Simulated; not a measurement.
Run report: Ge, single-point calculation

Ge (Im-3m, 3 atoms in the cell), computed with DFT, PBE, paw_fr, spin-orbit coupling.

The structure was made by a generator, so it may or may not be a known phase. Figures and captions count atoms from 1; the log counts them from 0 in places.

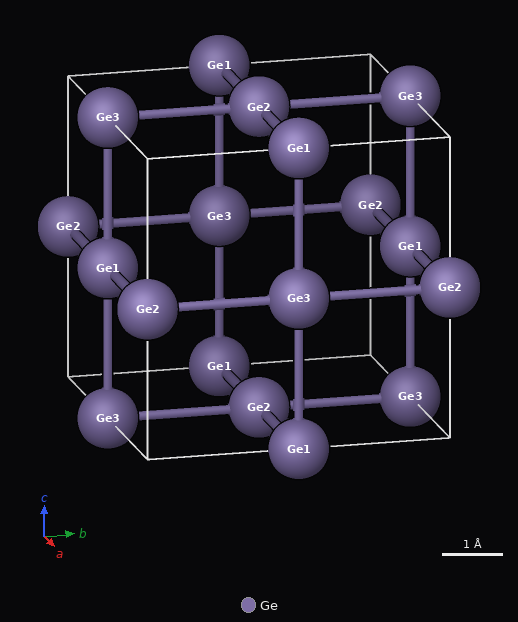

**Figure 1.** The structure (ball-and-stick view of the cell 2 times as large as that of the calculation, set on its symmetry axes, seen slightly off an axis; atoms are numbered from 1 in the order of the input). Near neighbours in the crystal (not all of them lie inside the picture): Ge has 4 Ge at 2.62 Å.

The input
```yaml
crystal:
  lattice:
    - [-2.6193658569, 2.6193658569, 2.6193658569]
    - [2.6193658569, -2.6193658569, 2.6193658569]
    - [2.6193658569, 2.6193658569, -2.6193658569]
  atoms:
    - { symbol: Ge, position: [0.5, 0.0, 0.5] }
    - { symbol: Ge, position: [0.5, 0.5, 0.0] }
    - { symbol: Ge, position: [0.0, 0.5, 0.5] }
basis:
  ecutwfc: 420
kpoints:
  mp_grid: { grid: [12, 12, 12] }
hamiltonian:
  xc: pbe
  pseudopotentials: { kind: paw_fr }
scf:
  occupations: { method: gaussian, width: 0.1 }
output:
  forces: true
  eigenvalues: true
  stress: true
magnetization:
  noncollinear: true
  spin_orbit: true
```

Launched with:
```bash
dft run input.yaml --threads 1 --pin off --max-ram 2048MiB --backend cpu --events-out ev --progress --plain --runs-dir out
```

Log
```
Engine: dft, aarch64-unknown-linux-gnu
Pseudopotentials: kind: paw_fr
Pseudopotential: Ge, paw_fr, valence charge 14, recommended cutoff 420 eV (normal), Ge.paw#standard-fr
Functional definition: PBE
  parameter kappa = 0.804
  parameter beta = 0.06672455060314922
  exchange = pbe_x(kappa = kappa, mu = beta*pi^2/3)
  correlation = pbe_c(beta = beta)
non-collinear run that drives no moment, with spin-orbit: no starting moment large enough to seed its density (crystal.atoms[].spin), no starting occupations that ask for one, no magnetisation constraint and no magnetic field, so the semilocal B_xc is pinned to zero
Crystal: 3 atoms, lattice volume = 71.887 Å³
Basis set: ecut = 420 eV, 1433 PW (Γ), exchange–correlation on 64×64×64 points (8 copies of the dense FFT grid, shifted against one another)
Bands: 52, of which v1, the nominal top of the filled ones, is band 42 counted from 1 (41 counted from 0)
Symmetry: 48 space group operations + 48 with time reversal
Magnetic group: BNS 229.141 (UNI 1643), of the structure as read, at distance tolerance 4.2e-5 Å
k-points: 72 of 1728
Projection manifold: j_resolved (fully-relativistic pseudo-atomic orbitals)
Non-local potential: Ge, projectors of the file, l = 0: 2, l = 1: 4, l = 2: 6, l = 3: 2
PAW form: soft (Blöchl's): semilocal exchange-correlation on the pseudo side does not see the compensation charge
PAW one-centre angular grid: Ge, 590 points (default); XC on 64 Gauss nodes
Initial density: superposition of atomic densities (chi_scale 0.1, normalization cell)
Initial wavefunctions: pseudopotential atomic-orbital guess
Functional: x = pbe(κ = 0.804, μ = 0.2195149727645171), c = pbe(β = 0.06672455060314922)
SCF iter   1: F=—  HF=-12883.658225 eV  |F-HF|=—  |Δ(HF+E_count)|=         —  Δρ=1.95e-2  dr2=2.95e-1  dr2_m=0.00e0 (ungated)  ethr=3.10e-3  |M|=0.00e0 ∫|m|=0.00e0 μB  |m|>n=0.0e0 m-floor=0.0e0 τ_xc=0.0e0  β_m=0.30  ⟨swp⟩=8.2  Hψ=8415  notcnv=0  defer=4
preconditioner: auto → Kerker (q_TF=auto, 2.495 Å⁻¹)  [metal: Δε(μ)=0.049 eV  Ē_g=22.008 eV  σ=0.100 eV  W_gap=0.26  n_scr=18 (ndim 8)  ℏωp=28.4 eV  f_vac=0.009  D(μ)=1.43/eV (n_scr^D=12)]
spin=Noncollinear: Kerker preconditioning applied to the charge; magnetization (m_x, m_y, m_z) channels mix plain (no charge-response kernel on spin).
SCF iter   2: F=—  HF=-12883.630186 eV  |F-HF|=—  |Δ(HF+E_count)|=   2.80e-2  Δρ=1.55e-2  dr2=1.96e-1  dr2_m=0.00e0 (ungated)  ethr=7.04e-4  |M|=0.00e0 ∫|m|=0.00e0 μB  |m|>n=0.0e0 m-floor=0.0e0 τ_xc=0.0e0  β_m=0.57  ⟨swp⟩=1.0  Hψ=2160  notcnv=0  defer=16
SCF iter   3: F=—  HF=-12883.576979 eV  |F-HF|=—  |Δ(HF+E_count)|=   5.32e-2  Δρ=2.37e-3  dr2=8.29e-3  dr2_m=0.00e0 (ungated)  ethr=4.66e-4  |M|=0.00e0 ∫|m|=0.00e0 μB  |m|>n=0.0e0 m-floor=0.0e0 τ_xc=0.0e0  β_m=0.80  ⟨swp⟩=2.3  Hψ=2367  notcnv=0  defer=16
SCF iter   4: F=—  HF=-12883.575253 eV  |F-HF|=—  |Δ(HF+E_count)|=   1.73e-3  Δρ=1.12e-3  dr2=1.15e-3  dr2_m=0.00e0 (ungated)  ethr=1.97e-5  |M|=0.00e0 ∫|m|=0.00e0 μB  |m|>n=0.0e0 m-floor=0.0e0 τ_xc=0.0e0  β_m=0.88  ⟨swp⟩=2.0  Hψ=3247  notcnv=0  defer=16
SCF iter   5: F=—  HF=-12883.574835 eV  |F-HF|=—  |Δ(HF+E_count)|=   4.18e-4  Δρ=7.02e-4  dr2=6.01e-4  dr2_m=0.00e0 (ungated)  ethr=2.73e-6  |M|=0.00e0 ∫|m|=0.00e0 μB  |m|>n=0.0e0 m-floor=0.0e0 τ_xc=0.0e0  β_m=0.82  ⟨swp⟩=2.0  Hψ=3241  notcnv=0  defer=16
SCF iter   6: F=—  HF=-12883.574706 eV  |F-HF|=—  |Δ(HF+E_count)|=   1.29e-4  Δρ=3.44e-4  dr2=1.59e-4  dr2_m=0.00e0 (ungated)  ethr=1.43e-6  |M|=0.00e0 ∫|m|=0.00e0 μB  |m|>n=0.0e0 m-floor=0.0e0 τ_xc=0.0e0  β_m=0.91  ⟨swp⟩=2.0  Hψ=3257  notcnv=0  defer=16
SCF iter   7: F=—  HF=-12883.574677 eV  |F-HF|=—  |Δ(HF+E_count)|=   2.96e-5  Δρ=8.78e-5  dr2=9.52e-6  dr2_m=0.00e0 (ungated)  ethr=3.79e-7  |M|=0.00e0 ∫|m|=0.00e0 μB  |m|>n=0.0e0 m-floor=0.0e0 τ_xc=0.0e0  β_m=0.95  ⟨swp⟩=2.0  Hψ=3258  notcnv=0  defer=16
SCF iter   8: F=—  HF=-12883.574624 eV  |F-HF|=—  |Δ(HF+E_count)|=   5.26e-5  Δρ=1.45e-5  dr2=2.27e-7  dr2_m=0.00e0 (ungated)  ethr=2.27e-8  |M|=0.00e0 ∫|m|=0.00e0 μB  |m|>n=0.0e0 m-floor=0.0e0 τ_xc=0.0e0  β_m=0.98  ⟨swp⟩=2.0  Hψ=3282  notcnv=0  defer=66
SCF iter   9: F=-12883.574624 eV  HF=-12883.574624 eV  |F-HF|=4.17e-9  |Δ(HF+E_count)|=   2.30e-7  Δρ=2.36e-6  dr2=4.34e-9  dr2_m=0.00e0 (ungated)  ethr=2.38e-10  |M|=0.00e0 ∫|m|=0.00e0 μB  |m|>n=0.0e0 m-floor=0.0e0 τ_xc=0.0e0  ⟨swp⟩=9.5  Hψ=7211  notcnv=0
SCF 1 converged in 9 iterations: F = -12883.574624 eV  dr2 = 4.34e-9
  greatest PAW one-centre occupation: 0.998 electrons in one spin orbital (limit 2), on the Ge atom at site 1 (counted from 0), in its partial waves of l = 2
SCF converged after 9 iterations
Magnetization: |M| = 0.0000 μB,  M = (+0.0000, +0.0000, +0.0000) μB
Absolute magnetization: 0.0000 μB (∫|m|)
  site 0: m = (+0.0000, +0.0000, +0.0000) μB, |m| = 0.0000 μB  (R = 1.08 Å)
  site 1: m = (+0.0000, +0.0000, +0.0000) μB, |m| = 0.0000 μB  (R = 1.08 Å)
  site 2: m = (+0.0000, +0.0000, +0.0000) μB, |m| = 0.0000 μB  (R = 1.08 Å)
Free energy (F): -12883.574624 eV
Harris-Foulkes:  -12883.574624 eV  (|F-HF|=4.17e-9)
Internal energy: -12883.567685 eV  (E = F + TS)
E sigma→0 (E₀):  -12883.571155 eV
Entropy (-TS):   -0.006939 eV (-2.313 meV/atom)
Fermi energy:    7.884183 eV
--- Per-component energies (eV) ---
  E_band       = -474.895350
  E_kinetic    = 328.825631
  E_local      = -7354.101410  (includes V_loc(G=0)·N_el)
  E_nonlocal   = 1246.942307
  E_hartree    = 3207.876303
  E_xc         = -224.992977
  E_vxc        = -191.101088  (∫ρ·V_xc dr)
  E_paw        = -6050.663702  (= ΣΔE_a)
  E_vpaw       = -921.216274  (= ΣTr[D̂ρ^β])
  E_aug_tail   = 0.000927  (compensation charges beyond the density's cutoff)
  E_ewald      = -4037.454763
  E_smearing   = -0.006939  (= −TS)
  E_closure    = 0.000000  (closes the sum)
  Σ components = -12883.574624   (vs F -12883.574624, Δ=0.00e0)
--- Forces (eV/Å), atoms counted from 1 ---
  atom   1  Ge     0.00000000     0.00000000    -0.00000000
  atom   2  Ge     0.00000000    -0.00000000     0.00000000
  atom   3  Ge     0.00000000    -0.00000000    -0.00000000
  max |Σ_I F_I| component: 1.09e-28 eV/Å
--- Stress (GPa, compression-positive) ---
       -0.017263       0.000000       0.000000
        0.000000      -0.017263       0.000000
        0.000000       0.000000      -0.017263
  P = ⅓ Tr σ = -0.0173 GPa (-0.173 kbar)
--- Band table (eV; the first three rows and the last of 72) ---
  k-point 0: bands = ["-17.2826", "-17.2826", "-17.2826", "-17.2826", "-17.2810", "-17.2810", "-17.2361", "-17.2361", "-17.2361", "-17.2361", "-17.2110", "-17.2110", "-16.7169", "-16.7169", "-16.7169", "-16.7169", "-16.7104", "-16.7104", "-16.6642", "-16.6642", "-16.6642", "-16.6642", "-16.6164", "-16.6164", "-16.6164", "-16.6164", "-16.5919", "-16.5919", "-16.5036", "-16.5036", "-4.2977", "-4.2977", "3.3100", "3.3100", "3.3100", "3.3100", "5.1024", "5.1024", "5.1024", "5.1024", "5.2319", "5.2319", "8.7307", "8.7307", "8.7709", "8.7709", "8.7709", "8.7709", "12.0779", "12.0779", "12.0851", "12.0851"]
  k-point 1: bands = ["-17.2821", "-17.2821", "-17.2805", "-17.2805", "-17.2802", "-17.2802", "-17.2363", "-17.2363", "-17.2356", "-17.2356", "-17.2106", "-17.2106", "-16.7164", "-16.7164", "-16.7157", "-16.7157", "-16.7097", "-16.7097", "-16.6645", "-16.6645", "-16.6628", "-16.6628", "-16.6184", "-16.6184", "-16.6172", "-16.6172", "-16.5933", "-16.5933", "-16.5072", "-16.5072", "-4.2322", "-4.2322", "2.8043", "2.8043", "3.1100", "3.1100", "5.0794", "5.0794", "5.4185", "5.4185", "5.6500", "5.6500", "8.4176", "8.4176", "8.6109", "8.6109", "8.8775", "8.8775", "12.2844", "12.2844", "12.3630", "12.3630"]
  k-point 2: bands = ["-17.2818", "-17.2818", "-17.2770", "-17.2770", "-17.2747", "-17.2747", "-17.2368", "-17.2368", "-17.2340", "-17.2340", "-17.2096", "-17.2096", "-16.7153", "-16.7153", "-16.7120", "-16.7120", "-16.7072", "-16.7072", "-16.6654", "-16.6654", "-16.6587", "-16.6587", "-16.6241", "-16.6241", "-16.6199", "-16.6199", "-16.5972", "-16.5972", "-16.5171", "-16.5171", "-4.0370", "-4.0370", "1.8770", "1.8770", "2.7201", "2.7201", "4.9318", "4.9318", "6.0335", "6.0335", "6.5339", "6.5339", "7.7762", "7.7762", "8.2843", "8.2843", "9.2277", "9.2277", "12.8634", "12.8634", "12.9566", "12.9566"]
  k-point 71: bands = ["-17.2845", "-17.2845", "-17.2825", "-17.2825", "-17.2825", "-17.2825", "-17.2359", "-17.2359", "-17.2159", "-17.2159", "-17.2159", "-17.2159", "-16.7160", "-16.7160", "-16.7149", "-16.7149", "-16.7149", "-16.7149", "-16.6970", "-16.6970", "-16.6460", "-16.6460", "-16.6031", "-16.6031", "-16.6031", "-16.6031", "-16.5580", "-16.5580", "-16.5580", "-16.5580", "-1.2829", "-1.2829", "-1.2829", "-1.2829", "3.0357", "3.0357", "3.0357", "3.0357", "3.0593", "3.0593", "3.8643", "3.8643", "10.4617", "10.4617", "10.7313", "10.7313", "10.7313", "10.7313", "14.5207", "14.5207", "16.1655", "16.1655"]
```

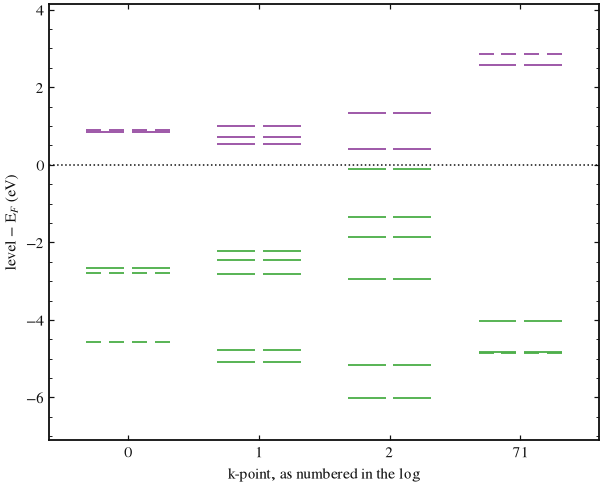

**Figure 2.** Kohn–Sham levels near the Fermi level (dotted) at the few k-points that the log prints; levels within 0.02 eV of each other stand side by side. The system is metallic on the full mesh.

Summary

```json
{"quantity": "outcome", "value": "converged"}
{"quantity": "space group (tolerance 0.01 Å)", "value": "Im-3m (229)"}
{"quantity": "electrons treated", "value": "42"}
{"quantity": "free energy", "value": "−12883.5746 eV"}
{"quantity": "Fermi energy", "value": "7.884 eV"}
{"quantity": "gap on the k-point mesh", "value": "none (metallic)"}
{"quantity": "net moment of the cell", "value": "0.00 μB"}
{"quantity": "integrated absolute moment", "value": "0.00 μB"}
{"quantity": "pressure", "value": "−0.02 GPa"}
{"quantity": "largest force (length of the vector)", "value": "under 0.001 eV/Å"}
{"quantity": "hardware", "value": "1 thread of Arm Neoverse V2, 128 GiB of memory available, shared host"}
{"quantity": "wall time", "value": "40 s"}
{"quantity": "peak memory", "value": "0.72 GiB"}
```

Remarks

Settings chosen away from the usual ones: hamiltonian.pseudopotentials set to {"kind": "paw_fr"}; magnetization set to {"noncollinear": true, "spin_orbit": true}.
